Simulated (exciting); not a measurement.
## A series of single points on ScNb

System: ScNb (P-6m2, 2 atoms in the cell).
Method: Kohn-Sham DFT of a periodic cell, PBEsol, all-electron LAPW+lo, shipped species files, no spin polarisation (exciting sodium).

The 7 runs differ only in the geometry, by an even scaling of the cell at fixed fractional positions. The structure derives from a Materials Project entry.

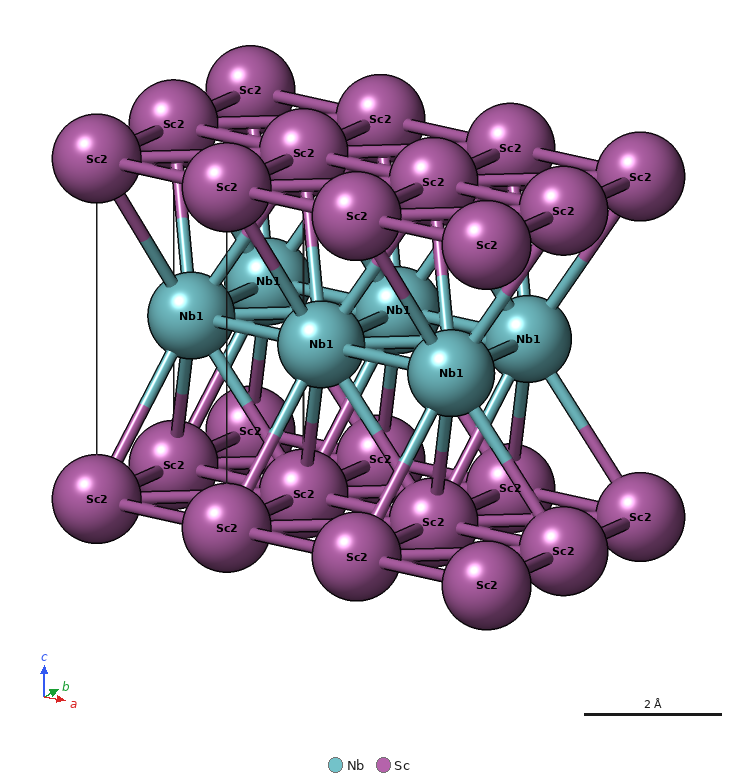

Figure 1. The structure of run 4 (ball-and-stick view of the cell of the calculation, repeated 3 × 2 × 1, seen slightly off an axis; atoms are numbered from 1 in the order of the input). An atom can appear more than once, as a periodic image.

## Input of run 4
```
<input>
  <title>ScNb</title>
  <structure speciespath="./" tshift="false">
    <crystal scale="1">
      <basevect>5.793228238171 0.000000000000 0.000000000000</basevect>
      <basevect>-2.896614119086 5.017082824050 0.000000000000</basevect>
      <basevect>0.000000000000 0.000000000000 9.585057510970</basevect>
    </crystal>
    <species speciesfile="Nb.xml" rmt="2.3">
      <atom coord="0.333333333300 0.666666666700 0.500000000000"/>
    </species>
    <species speciesfile="Sc.xml" rmt="2">
      <atom coord="0.000000000000 0.000000000000 0.000000000000"/>
    </species>
  </structure>
  <groundstate do="fromscratch" ngridk="10 10 5" rgkmax="9" gmaxvr="14" lmaxapw="10" lmaxmat="10" lmaxvr="8" xctype="GGA_PBE_SOL" stype="Fermi Dirac" swidth="0.00183747" nempty="18" ValenceRelativity="iora*" epsengy="1e-05" epspot="1e-05" maxscl="60" tforce="true" outputlevel="normal"/>
</input>
```

Command:
```bash
OMP_NUM_THREADS=1 exciting_smp
```

Run 5 has the same physical settings and fractional positions; its lattice vectors (Å) are:
```
   3.085947    0.000000    0.000000
  -1.542974    2.672509    0.000000
   0.000000    0.000000    5.105786
```

## Results, with one run withheld

```csv
run,volume per atom (Å³),"free energy per atom, from the lowest run given (meV)"
1,19.403,3.17
2,19.816,0.00
3,20.229,2.54
4,20.641,10.44
5,21.054,?
6,21.467,40.29
7,21.880,61.43
```

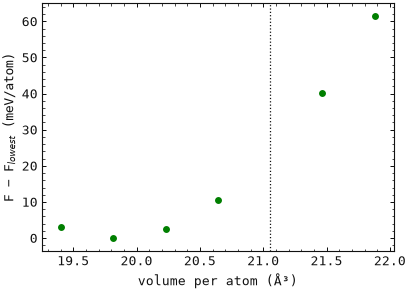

Figure 2. Free energy per atom of the runs given; the dotted line marks run 5.

Estimate the energy of run 5 from the others.

A cubic polynomial in V^(−2/3) (the Birch–Murnaghan form), fitted to the 6 runs given, misses them by at most 0.03 meV per atom. With x = V^(−2/3) − 0.13332 Å⁻², it reads F = 8.1053 − 5154 x + 8.2145e+05 x² − 1.7286e+06 x³ (meV per atom). At run 5 it gives 23.15 meV per atom, and the run itself gives 23.15. The fit has its minimum at 19.831 Å³ per atom, where V d²F/dV² gives 108 GPa. Cell shape and fractional positions are held, so this is the stiffness under even scaling; the relaxed bulk modulus wasn't computed.

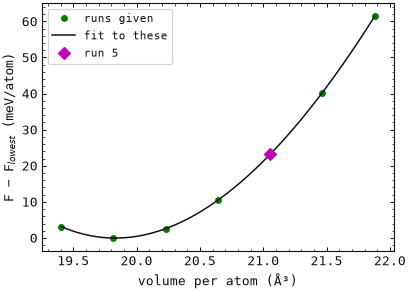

Figure 3. The fit and the withheld run.

## Some lines of the output (run 5)
```
[...]
 DOS at Fermi energy (states/Ha/cell)       :        57.68937216
 Absolute change in total energy   (target) :  0.860430E-05  ( 0.100000E-04)
 Total energy                               :     -4581.69940284
 Fermi energy                               :         0.34043635
 DOS at Fermi energy (states/Ha/cell)       :        57.68906870
 Absolute change in total energy   (target) :  0.469553E-04  ( 0.100000E-04)
 Total energy                               :     -4581.69940140
 DOS at Fermi energy (states/Ha/cell)       :        57.68909576
 Absolute change in total energy   (target) :  0.143399E-05  ( 0.100000E-04)
 Total energy                               :     -4581.69939888
 DOS at Fermi energy (states/Ha/cell)       :        57.68907538
 Absolute change in total energy   (target) :  0.251891E-05  ( 0.100000E-04)
 Total energy                               :     -4581.69939944
 DOS at Fermi energy (states/Ha/cell)       :        57.68908020
```

Wall times with 2 atoms in the input: PBEsol single point, 4.9 min; PBEsol equation of state (6 runs), 4.8 to 5.6 min each. They ran on one thread of Arm Neoverse V1. Each time covers all that its run computed. The hosts were shared with other jobs, which can slow a run.
